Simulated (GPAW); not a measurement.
Consider Cu2Se (Fm-3m).

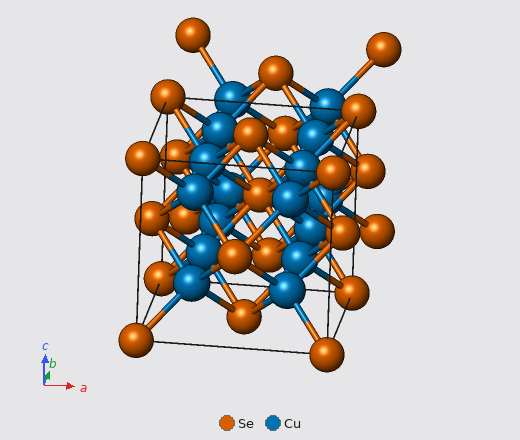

The structure (selenium orange, copper blue). 1×2×1 conventional cells are drawn. Some periodic images of atoms are drawn too.

```cif
data_structure
_symmetry_space_group_name_H-M 'P 1'
_symmetry_Int_Tables_number 1
_cell_length_a 4.1026
_cell_length_b 4.1026
_cell_length_c 4.1026
_cell_angle_alpha 60.000
_cell_angle_beta 60.000
_cell_angle_gamma 60.000
_cell_volume 48.83
loop_
_atom_site_label
_atom_site_type_symbol
_atom_site_fract_x
_atom_site_fract_y
_atom_site_fract_z
_atom_site_occupancy
Se1 Se 0.00000 0.00000 0.00000 1
Cu2 Cu 0.25000 0.25000 0.25000 1
Cu3 Cu 0.75000 0.75000 0.75000 1
```

Absorber: atom 1, with 8 Cu at 2.51 Å (cubic, site symmetry m-3m). Method: GPAW, LDA, excited-electron core hole (neutral cell), 12-atom cell with 5.8 Å between holes, 5×5×5 k points, dipole transitions, Gaussian full width 2.33 eV up to 4 eV, rising linearly to 3.5 eV at 25 eV.

What does the Se K edge look like?

Main maxima up to 30 eV above the zero (height): 4.2 eV (1.95), 13.2 eV (0.98) and 23.8 eV (0.84). A K edge sees empty p states on the absorber. 

The Se K spectrum (energy from the lowest empty level; intensity scaled to a mean of 1 over the first 20 eV):

| E (eV) | intensity |
| --- | --- |
| -2.0 | 0.02 |
| -0.5 | 0.27 |
| 1.0 | 0.81 |
| 2.5 | 1.46 |
| 4.0 | 1.95 |
| 5.5 | 1.68 |
| 7.0 | 1.07 |
| 8.5 | 0.69 |
| 10.0 | 0.57 |
| 11.5 | 0.82 |
| 13.0 | 0.98 |
| 14.5 | 0.89 |
| 16.0 | 0.73 |
| 17.5 | 0.71 |
| 19.0 | 0.73 |
| 20.5 | 0.76 |
| 22.0 | 0.80 |
| 23.5 | 0.84 |
| 25.0 | 0.80 |
| 26.5 | 0.69 |
| 28.0 | 0.72 |
| 29.5 | 0.86 |
| 31.0 | 0.92 |

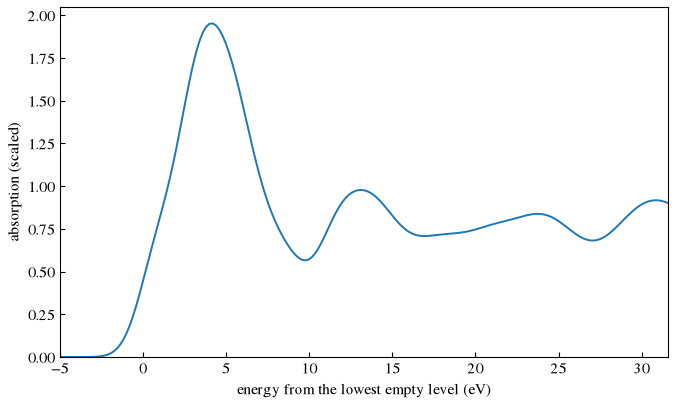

The Se K edge.

The script folds with a Gaussian, whereas the core hole's own line is a Lorentzian, so the onset is too steep and the first peak too high. The unit cell's mesh shows no gap over 0.35 eV. That is right for a metallic compound; for a small-gap or correlated insulator it would be the fault of the functional or of the assumed magnetic order, and the hole would be screened too well. The holes are only 5.8 Å apart, so the shape is probably not converged with cell size; no larger cell was run here. The structure is a computed Materials Project entry and may be a hypothetical form.

Measured cost of the runs behind these results (GPAW, LDA, Cu2Se, cutoff 430 eV), all on 4 MPI ranks of Intel Xeon 6975P-C (Granite Rapids), shared host:

| run | atoms | k-mesh | spectrum's k-mesh | empty bands | core hole | wall time |
| --- | --- | --- | --- | --- | --- | --- |
| SCF | 3 | 7×7×7 | – | – | – | 4.6 s |
| core-level spectrum | 12 | 4×4×4 | 5×5×5 | 119 | XCH | 35 s |

[Banner, clock and machine lines of the logs are left out without a mark of their own.]

[Logs are printed without paths, hosts, clocks, repeated set-up lines and the standing remarks that a program may print on its own settings, such as how far it seeks lower states.]

[Hosts, paths, dates, database ids (printed as entryN), source tags and the programs' standing remarks are cut or masked in the printed files.]

[Lists of maxima count a maximum above −3 eV only where it reaches 4 % of the highest in the window and stands out from its surroundings by 2 % of it (1.5 % where it reaches 55 %); shoulders and weaker maxima are passed over, and of the rest the first, up to two pre-edge ones and the few strongest are named.]
